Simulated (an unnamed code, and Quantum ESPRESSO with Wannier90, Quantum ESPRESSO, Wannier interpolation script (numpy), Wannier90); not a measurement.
# MnSi: Hall conductivities by two programs

The same cell of MnSi goes through two programs. Which numbers are robust?

Main program and level: unnamed code, and Quantum ESPRESSO with Wannier90; PBE, plane waves, spinors with spin–orbit coupling; Wannier interpolation.

The database entry behind the starting cell differs from later determinations by our own check (0.1 to 0.3 % short, probably kX units), so it need not match the best structure at ambient conditions.

## (1) The starting structure

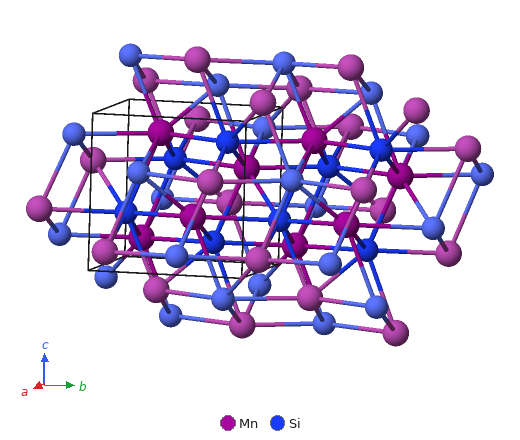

The starting structure, seen slightly off an axis (manganese purple, silicon blue). 1×2×1 cells are drawn. Some periodic images of atoms are drawn too.

The cell is taken from the Crystallography Open Database. 

## (2) The state with spin–orbit coupling, the unnamed code

Without spin–orbit coupling the anomalous Hall conductivity of a collinear magnet vanishes, so the run uses two-component states. It also sets the energy scale for the windows of the Wannier step. With the coupling on, the direction of the moments lowers the symmetry and decides which components may be finite. A path through the zone is solved too, as a test for the model.

Starting order: parallel moments, majority spin along (0.71, 0.71, 0.00).

input.yaml reads:

```yaml
crystal:
  lattice:
    - [4.548, 0.0, 0.0]
    - [0.0, 4.548, 0.0]
    - [0.0, 0.0, 4.548]
  atoms:
    - { symbol: Mn, position: [0.138, 0.138, 0.138], spin: 3.5, spin_axis: [0.70710678, 0.70710678, 0.0] }
    - { symbol: Mn, position: [0.362, 0.862, 0.638], spin: 3.5, spin_axis: [0.70710678, 0.70710678, 0.0] }
    - { symbol: Mn, position: [0.638, 0.362, 0.862], spin: 3.5, spin_axis: [0.70710678, 0.70710678, 0.0] }
    - { symbol: Mn, position: [0.862, 0.638, 0.362], spin: 3.5, spin_axis: [0.70710678, 0.70710678, 0.0] }
    - { symbol: Si, position: [0.846, 0.846, 0.846] }
    - { symbol: Si, position: [0.654, 0.154, 0.346] }
    - { symbol: Si, position: [0.346, 0.654, 0.154] }
    - { symbol: Si, position: [0.154, 0.346, 0.654] }
kpoints:
  mp_grid: { grid: [4, 4, 4] }
  band_path:
    path:
      - [0.0, 0.0, 0.0]
      - [0.0, 0.5, 0.0]
      - [0.5, 0.5, 0.0]
      - [0.0, 0.0, 0.0]
      - [0.5, 0.5, 0.5]
      - [0.0, 0.5, 0.0]
    npoints: 15
scf:
  occupations: { method: fermi_dirac, width: 0.05 }
  n_extra_bands: 62
  max_iter: 120
  lower_state_search: "off"
hamiltonian:
  xc: pbe
  pseudopotentials: { kind: nc_fr }
magnetization:
  noncollinear: true
  spin_orbit: true
basis:
  ecutwfc: 910.0
output:
  write_bands: true
  eigenvalues: true
checkpoint:
  write: ck
```

The run is started by

```bash
$ dft run input.yaml --threads 8 --pin off --max-ram 24576MiB --backend cpu --events-out ev --progress --plain --runs-dir out
```

Numbers of over 12 decimals in the logs are rounded to 6 here.

Output:

```text
Warning: basis.ecutwfc = 910 eV is below the records' recommended 1306.14654 eV, and the density's cutoff is lower with it unless basis.ecutrho_ratio is high enough to keep the records' density cutoff: compare with a run at a higher cutoff
scf.n_extra_bands = 62 over 76 filled bands (N_el = 76.0): the run solves 138 bands
Engine: dft, aarch64-unknown-linux-gnu
Pseudopotentials: kind: nc_fr
[...]
k-point 0: bands = [... 72 lower, 15.3220, 15.3557, 15.3569, 16.4060, 16.4167, 16.4269, 16.4673, 16.4773, ... 58 higher]
  k-point 1: bands = [... 72 lower, 15.2455, 15.3882, 15.6670, 15.9485, 16.0458, 16.2624, 16.3445, 16.6548, ... 58 higher]
  k-point 2: bands = [... 72 lower, 15.4017, 15.4017, 15.5679, 15.5679, 15.9497, 15.9497, 16.4200, 16.4200, ... 58 higher]
  k-point 47: bands = [... 72 lower, 15.1988, 15.1988, 15.5765, 15.5765, 15.9936, 15.9936, 16.1038, 16.1038, ... 58 higher]
[key lines of the parts left out:]
SCF converged after 25 iterations
Magnetization: |M| = 4.1520 μB,  M = (+2.9359, +2.9359, -0.0000) μB
Free energy (F): -12315.415080 eV
Fermi energy:    15.845607 eV
```

Wall time 5.7 min (8 threads of Arm Neoverse V1, shared host); peak memory 5.3 GiB; 44 min of CPU time.

Read from the output:

| Quantity | Value |
| --- | --- |
| Fermi energy | 15.85 eV |
| magnetization | 4.152 μB |

The largest moment ends at 1.0 μB, far under the largest typed one.

The cutoff lies under the one recommended for these potentials, to save time; total energies need not be converged at it.

## (3) Overlaps and projections

Hall sums need up to millions of k-points, far too many to solve directly. Wannier functions carry the Hamiltonian from a coarse mesh to any point. States in the frozen window are kept exactly on the mesh, and the wide outer window gives the s and p orbitals states to project on.

Trial orbitals: Mn 4s, Mn 4p, Mn 3d, Si 3s and Si 3p (104 spinor functions). The windows are counted from the Fermi energy of the run before: outer to 48.0 eV above it, frozen to 2.0 eV.

input.yaml, the sections that differ from step 2:

```yaml
kpoints:
  mp_grid: { grid: [4, 4, 4] }
checkpoint:
  read: ck
  post_process_only: true
output:
  wannier:
    kmesh: [3, 3, 3]
    projections:
      - { species: Mn, l: s, shell: 4 }
      - { species: Mn, l: p, shell: 4 }
      - { species: Mn, l: d, shell: 3 }
      - { species: Si, l: s, shell: 3 }
      - { species: Si, l: p, shell: 3 }
    seedname: w
    disentanglement:
      window: [2.79, 63.85]
      frozen_window: [2.79, 17.85]
      conv_tol: 1.0e-07
      mix: 1.0
    minimise: true
    stability_check: false
    conv_tol: 1.0e-05
    max_iter: 1500
    write_tb: true
    ahc: { kmesh: [12, 12, 12], sigma_tolerance_s_per_cm: 50.0 }
# crystal, scf, hamiltonian, magnetization, basis: as in step 2
```

Output:

```text
[...]
Mn: the file doesn't list 4p, so it is added from the neutral free atom
[...]
Crystal: 8 atoms, lattice volume = 94.072 Å³
Basis set: ecut = 910 eV, 5887 PW (Γ)
Bands: 138, of which v1, the nominal top of the filled ones, is band 76 counted from 1 (75 counted from 0)
Symmetry: 1 space group operations + 1 with time reversal
[...]
k-points: 48 of 64 (time reversal used)
[...]
WARN: <dir> 2780 periodic images of 2780 elements of H(R) lie 4.88e-4 to 1.95e-3 Å beyond their element's nearest image, near the 9.77e-4 Å window within which an element is shared among its images; whether they share it moves the interpolated H(k) by 1.2e-1 eV (Frobenius norm, root mean square over the Brillouin zone); at the model's own mesh points H(k) does not change
[key lines of the parts left out:]
Magnetization: |M| = 4.1520 μB,  M = (+2.9359, +2.9359, +0.0000) μB
Free energy (F): -12315.415080 eV
Fermi energy:    15.845607 eV
```

It took 18 min on 8 threads; peak memory 10 GiB; 2.4 h of CPU time.

Read from the output:

```yaml
gauge_invariant_spread: 61.60 Å²
total_spread: 65.27 Å²
line_searches_of_the_spread: 849
subspace_iterations: 907
```

## (4) Sums over the zone

Now the model is summed over the zone. Several meshes show the convergence; the finer ones use the symmetry of the state to skip equivalent points.

A script picks the subspace from the projections, lowers the spread by a short descent, and takes spin and orbital operators from the orthonormalised projections. Pairs of states closer than 0.02 eV are damped in the spin and orbital sums (the key broadening serves the optics alone). Meshes are rounded to multiples of the Wannier mesh, and the results are averaged over the point group, which imposes its zeros and equalities. The tops of the windows are set anew from the energies on the Wannier mesh. Vectors are given as (σ_yz, σ_zx, σ_xy). The axis is that of the majority spin, which the programs print as a positive magnetization (up less down electrons); the magnetic moment of electrons points against their spin, so papers that count along it give the other sign.

berry.in reads:

```
seed = w
model = projections
fermi_energy = 15.84561
temperature = 300
threads = 8
electrons = 44
moments = 0.735 0.734 0.002  0.735 0.734 -0.002  0.734 0.735 -0.001  0.734 0.735 0.001  -0.009 -0.009 -0.000  -0.009 -0.009 0.000  -0.009 -0.009 -0.000  -0.009 -0.009 0.000
meshes = 12 12 12  24 24 24  36 36 36
reduce_mesh = true
outer_window = 2.79 63.74
frozen_window = 2.79 17.85
subspace_iterations = 15
spread_steps = 150
start = atomic
broadening = 0.2
plane = -0.0 -0.5 -0.5  0 1 0  0 0 1
plane_points = 61
node_window = 0.2
node_mesh = 10
tight_binding_limit = true
bands_file = bands.tsv
path = 0 0 0  0 0.5 0  0.5 0.5 0  0 0 0  0.5 0.5 0.5  0 0.5 0
check_window = 1.5
```

The run is started by

```bash
$ python berry.py berry.in
```

Output:

```text
Wannier interpolation of Berry-phase quantities

 bands 290, functions 104, k-points 27 (3 3 3), neighbours 6
 states in the outer window: 251 to 257; frozen: 54 to 55
 subspace: Omega_I = 66.8851 A^2 after 15 iterations; least singular value of the projections 1.12e-01; spread descent 150 steps; share on the trial orbitals 0.9807
 total spread 85.2485 A^2
   n      centre (A)                     spread (A^2)
   1    0.1534    0.5462    0.5659     0.8049
   2    0.1524    0.5480    0.5657     0.8052
   3    2.1216    4.0000    2.8397     0.8052
   4    2.1206    4.0018    2.8399     0.8049
   5    2.4282    1.7300    3.9816     0.8050
   6    2.4276    1.7293    3.9817     0.8051
[...]
sums are averaged over 2 operations of the point group (1 with time reversal)
 Fermi level of the model for 44 electrons at 300 K: 15.8103 eV (-35 meV from the typed one)

 bands on the path within 1.5 eV of the Fermi level: miss against the run's own, r.m.s. 16.9 meV, largest 109 meV (2905 levels)
 model ready after 146 s

 anomalous Hall conductivity at the Fermi level (S/cm)
   mesh            T = 0: yz          zx          xy    |  T: yz          zx          xy       seconds   points summed
   12   12   12       -109.6        15.8         0.0  |       -73.3       -39.7         0.0      11.3      1728
   24   24   24       -171.4      -190.7         0.0  |      -103.7      -127.9         0.0      49.9      8640
   36   36   36        -92.0      -133.2         0.0  |      -120.6      -125.6         0.0     153.7     27216
 mesh 12 12 12: spin Hall z:xy x:yz y:zx       7.4     -35.0     -27.8; orbital    2436.1    2549.2    2523.8; Nernst  -0.456  -0.525   0.000
 mesh 24 24 24: spin Hall z:xy x:yz y:zx       5.1     -35.4     -38.7; orbital    2503.0    2502.0    2521.2; Nernst  -0.208   0.089   0.000
 mesh 36 36 36: spin Hall z:xy x:yz y:zx       5.0     -37.0     -39.7; orbital    2501.8    2503.4    2519.5; Nernst  -0.278   0.108   0.000
 without the off-diagonal position elements, mesh 24 24 24, at T:      -103.9      -128.2         0.0
 largest part removed by the averaging on the shifted mesh 12 12 12 (noise of model and mesh): ahc 53, shc 17, ohc 47

 at the Fermi level, T = 300 K: states below 44.000, density of states 3.857 /eV a cell
 anomalous Nernst conductivity yz zx xy (A/(m K)):    -0.278     0.108     0.000
 plasma energies xx yy zz (eV):    2.264    2.262    2.273
 spin moment of the model (muB):    2.848    2.848    0.000
 orbital moment about the atoms (muB):   0.0811   0.0808   0.0000
 spin Hall conductivity ((hbar/e) S/cm); rows current, columns field
   x         0.0        0.0       32.8
             0.0        0.0      -37.0
           -47.7       48.0        0.0
   y         0.0        0.0       54.8
             0.0        0.0      -38.2
           -39.7       27.7        0.0
   z        -3.8        5.0        0.0
            18.9        0.5        0.0
             0.0        0.0        0.2
 orbital (atom-centred) Hall conductivity ((hbar/e) S/cm); rows current, columns field
   x         0.0        0.0      -10.3
             0.0        0.0     2503.4
             7.6    -2511.1        0.0
   y         0.0        0.0    -2487.7
             0.0        0.0       21.1
          2519.5      -71.2        0.0
   z       -25.3     2501.8        0.0
         -2499.0      -39.6        0.0
             0.0        0.0       -7.1
 Berry curvature dipole D_ab:   0.0125  -0.0238   0.0000   0.0190   0.0501   0.0000   0.0000   0.0000   0.0561

[...]
curvature map on 61 x 61 points: largest |Omega| x y z (A^2)       11.6       86.5       66.9

 touching points of neighbouring bands within 0.2 eV: 40 found (80 s; the search isn't exhaustive)
    k (fractional)              lower band  E-EF (eV)  Chern number
  -0.0090  -0.2897   0.3076       45       0.124 line or unresolved
  -0.4961  -0.3323   0.4896       43      -0.006 line or unresolved
  -0.2940   0.2852  -0.2585       45       0.159 line or unresolved
   0.3954  -0.1979   0.3956       44      -0.104 line or unresolved
  -0.4934  -0.4673  -0.3199       43      -0.040 line or unresolved
  -0.2935  -0.3789   0.0036       46       0.179 line or unresolved
   0.1894  -0.2832   0.3198       45       0.149 line or unresolved
   0.1850  -0.2874  -0.3144       45       0.149 line or unresolved
  -0.1996  -0.3152   0.2863       45       0.147 line or unresolved
   0.2286  -0.3793  -0.3776       44      -0.076 line or unresolved
   0.1088  -0.2394   0.2404       44       0.133 line or unresolved
  -0.3976   0.0854  -0.4979       45      -0.149 line or unresolved
   0.4535  -0.4968  -0.4945       41      -0.007 line or unresolved
  -0.4007   0.2138  -0.3941       44      -0.101 line or unresolved
   0.4121  -0.1181   0.4976       45      -0.154 line or unresolved
  -0.3746  -0.3807   0.2284       44      -0.074 line or unresolved
   0.2103   0.4207   0.4314       44      -0.119 line or unresolved
  -0.2605   0.3882   0.1113       45       0.159 line or unresolved
  -0.2763  -0.2857  -0.2852       45       0.156 line or unresolved
   0.4393   0.4434   0.2088       44      -0.126 line or unresolved
  -0.1974   0.4052   0.4197       44      -0.115 line or unresolved
   0.2413   0.4815   0.4356       45      -0.059 line or unresolved
  -0.2503   0.2297  -0.0211       44       0.128 line or unresolved
   0.0707  -0.2483  -0.2383       44       0.127 line or unresolved
   0.4006   0.4075   0.4145       42      -0.082       +1
  -0.2051  -0.4066  -0.4088       44      -0.116 line or unresolved
   0.4963   0.0939  -0.0201       45       0.116 line or unresolved
  -0.0053   0.4917   0.0040       45       0.104 line or unresolved
  -0.3787  -0.3870  -0.2260       44      -0.082       -1
   0.3660   0.4269  -0.4628       44       0.079       +1
  -0.4558   0.4708   0.4501       44       0.159       -1
   0.3233   0.3252   0.3258       44       0.021       +1
   0.2234  -0.3836   0.3802       44      -0.083 line or unresolved
   0.2114   0.4226  -0.4338       44      -0.119 line or unresolved
   0.4145  -0.1899  -0.4135       44      -0.128 line or unresolved
   0.4379  -0.4900   0.4217       44       0.142 line or unresolved
  -0.4091  -0.2171  -0.3918       44      -0.095       -1
  -0.3729   0.3707   0.2242       44      -0.070 line or unresolved
  -0.2017  -0.4146   0.4170       44      -0.126 line or unresolved
   0.4020   0.4055  -0.4134       42      -0.082       +1

 done after 530 s
```

Run time: 8.8 min. Hardware: 8 threads; peak memory 1.3 GiB; 41 min of CPU time.

Counting electrons on the dense mesh moves the Fermi energy by -35 meV from the typed one; the mesh and smearing of the self-consistent run and the miss of the model all enter. All sums of the script use the moved value.

The model follows the run's bands within 1.5 eV of the Fermi energy to 17 meV r.m.s. and 109 meV at worst, inside the 50 and 400 meV that were set as limits.

On the meshes from coarse to fine the Hall conductivity along the spin axis at 300 K reads -80, -164 and -174 S/cm. The last step changes it by about 6 %.

T = 300 K, mesh [36, 36, 36]. Table of anomalous Hall conductivity by shift of the Fermi energy, zero at the neutral filling:

```csv
shift of the Fermi energy (eV),yz (S/cm),zx (S/cm)
-1.4,-133,-64.8
-1.2,140,263
-1.0,6.3,-38.9
-0.8,-118,-68.1
-0.6,-119,-79.2
-0.4,-170,-229
-0.2,-130,-143
0.0,-121,-126
0.2,-23.6,-10.7
0.4,18.5,-0.8
0.6,-19.8,-6.30
0.8,-7.2,21.4
1.0,-15.4,7
1.2,-22.9,-94.3
1.4,-38.6,-42.1
```

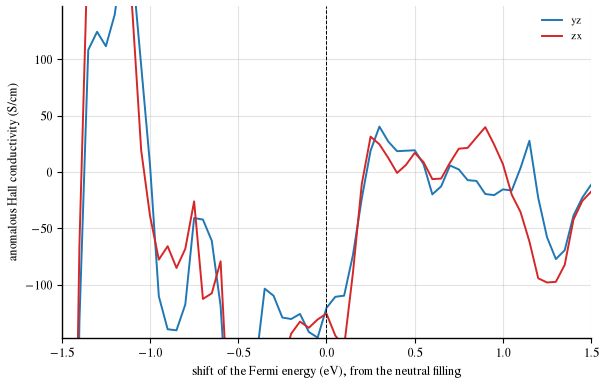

Anomalous Hall conductivity against shift of the Fermi energy.

## (5) SCF on spinors, Quantum ESPRESSO

The second program starts from the same cell and the same pattern of moments (typed as fractions of the valence charge, somewhat larger).

Starting order: parallel moments, majority spin along (0.71, 0.71, 0.00).

scf.in reads:

```
&control
  calculation = 'scf', prefix = 'w', outdir = './tmp', pseudo_dir = './pseudo'
/
&system
  ibrav = 0, nat = 8, ntyp = 2
  ecutwfc = 72
  occupations = 'smearing', smearing = 'fd', degauss = 0.003675
  nbnd = 139
  noncolin = .true., lspinorb = .true.
  starting_magnetization(1) = 0.350, angle1(1) = 90.0000, angle2(1) = 45.0000
/
&electrons
  conv_thr = 1e-09, mixing_beta = 0.4, mixing_mode = 'plain', electron_maxstep = 100
/
CELL_PARAMETERS angstrom
 4.54800000 0.00000000 0.00000000
 0.00000000 4.54800000 0.00000000
 0.00000000 0.00000000 4.54800000
ATOMIC_SPECIES
 Mn 1.0 Mn.upf
 Si 1.0 Si.upf
ATOMIC_POSITIONS crystal
 Mn 0.13800000 0.13800000 0.13800000
 Mn 0.36200000 0.86200000 0.63800000
 Mn 0.63800000 0.36200000 0.86200000
 Mn 0.86200000 0.63800000 0.36200000
 Si 0.84600000 0.84600000 0.84600000
 Si 0.65400000 0.15400000 0.34600000
 Si 0.34600000 0.65400000 0.15400000
 Si 0.15400000 0.34600000 0.65400000
K_POINTS automatic
 4 4 4 0 0 0
```

The run is started by

```bash
$ OMP_NUM_THREADS=1 mpirun -n 8 pw.x -nk 8 -in scf.in > scf.out
```

Output:

```text
[excerpt: banner, timings and solver notes left out]
Program PWSCF v.7.5 starts
     bravais-lattice index     =            0
     lattice parameter (alat)  =       8.5945  a.u.
     unit-cell volume          =     634.8308 (a.u.)^3
     number of atoms/cell      =            8
     number of atomic types    =            2
     number of electrons       =        76.00
     number of Kohn-Sham states=          139
[...]
Called by *egterg:
     Called by h_psi:
     General routines
     Parallel routines
=------------------------------------------------------------------------------=
   JOB DONE.
=------------------------------------------------------------------------------=
=------------------------------------------------------------------------------=
   JOB DONE.
=------------------------------------------------------------------------------=
[key lines of the parts left out:]
total magnetization       =     2.95     2.95     0.00 Bohr mag/cell
!    total energy              =    -905.27145095 Ry
the Fermi energy is    15.8441 ev
convergence has been achieved in  29 iterations
```

Hardware: 8 MPI ranks.

Read from the output:

```
Fermi energy           : 15.84 eV
magnetization          : 2.95, 2.95, 0 μB
absolute magnetization : 4.98 μB
```

The largest moment ends at 1.1 μB, far under the largest typed one.

## (6) States on the Wannier mesh

This interface needs every point of a uniform mesh, without symmetry, and many empty states for the outer window.

nscf.in reads:

```
&control
  calculation = 'nscf', prefix = 'w', outdir = './tmp', pseudo_dir = './pseudo', verbosity = 'low'
/
&system
  ibrav = 0, nat = 8, ntyp = 2
  ecutwfc = 72
  occupations = 'smearing', smearing = 'fd', degauss = 0.003675
  nbnd = 242
  noncolin = .true., lspinorb = .true.
  starting_magnetization(1) = 0.350, angle1(1) = 90.0000, angle2(1) = 45.0000
  nosym = .true., noinv = .true.
/
&electrons
  conv_thr = 1e-09, mixing_beta = 0.4, mixing_mode = 'plain', electron_maxstep = 100, diago_full_acc = .true.
/
CELL_PARAMETERS angstrom
 4.54800000 0.00000000 0.00000000
 0.00000000 4.54800000 0.00000000
 0.00000000 0.00000000 4.54800000
ATOMIC_SPECIES
 Mn 1.0 Mn.upf
 Si 1.0 Si.upf
ATOMIC_POSITIONS crystal
 Mn 0.13800000 0.13800000 0.13800000
 Mn 0.36200000 0.86200000 0.63800000
 Mn 0.63800000 0.36200000 0.86200000
 Mn 0.86200000 0.63800000 0.36200000
 Si 0.84600000 0.84600000 0.84600000
 Si 0.65400000 0.15400000 0.34600000
 Si 0.34600000 0.65400000 0.15400000
 Si 0.15400000 0.34600000 0.65400000
K_POINTS crystal
27
 0.0000000000 0.0000000000 0.0000000000 0.03703704
 0.0000000000 0.0000000000 0.3333333333 0.03703704
 0.0000000000 0.0000000000 0.6666666667 0.03703704
 ... (the rest of the uniform mesh)
```

The run is started by

```bash
$ OMP_NUM_THREADS=1 mpirun -n 8 pw.x -nk 8 -in nscf.in > nscf.out
```

Output:

```text
[excerpt: banner, timings and solver notes left out]
[banner, memory and clock lines left out]
     bravais-lattice index     =            0
     lattice parameter (alat)  =       8.5945  a.u.
     unit-cell volume          =     634.8308 (a.u.)^3
     number of atoms/cell      =            8
     number of atomic types    =            2
     number of electrons       =        76.00
     number of Kohn-Sham states=          242
     kinetic-energy cutoff     =      72.0000  Ry
     charge density cutoff     =     288.0000  Ry
[...]
49.3223  49.3319  50.2636  50.4032  50.5905  50.7121  50.8778  50.9760
    51.3854  51.5426  51.5460  51.6207  52.4823  52.5117  52.5202  52.5928
    52.9361  53.0047  53.5719  53.6766  53.8324  53.9188  54.1160  54.2126
    54.2509  54.3944  54.7134  54.7791  54.9631  55.0565  55.5252  55.6694
    55.7095  55.8435
     the Fermi energy is    15.8064 ev
     (compare with:    15.8441 eV, computed in scf)
     XML data file, pseudopotentials, collected wavefunctions
```

(Part 1 of 2 ends here.)

[Logs and program files are shortened in this print: banners, set-up blocks, solver, clock and traceback lines can be left out without a mark of their own.]

[Logs are printed without paths, hosts, clocks, repeated set-up lines and the standing remarks that a program may print on its own settings, such as how far it seeks lower states.]

[Hosts, paths, dates, database ids (printed as entryN), source tags and the programs' standing remarks are cut or masked in the printed files.]

[Where a cell is said to come from a database of computed structures, the database is the Materials Project.]

[Lattice constants of own cells that a recipe calls measured were typed without a cited source.]
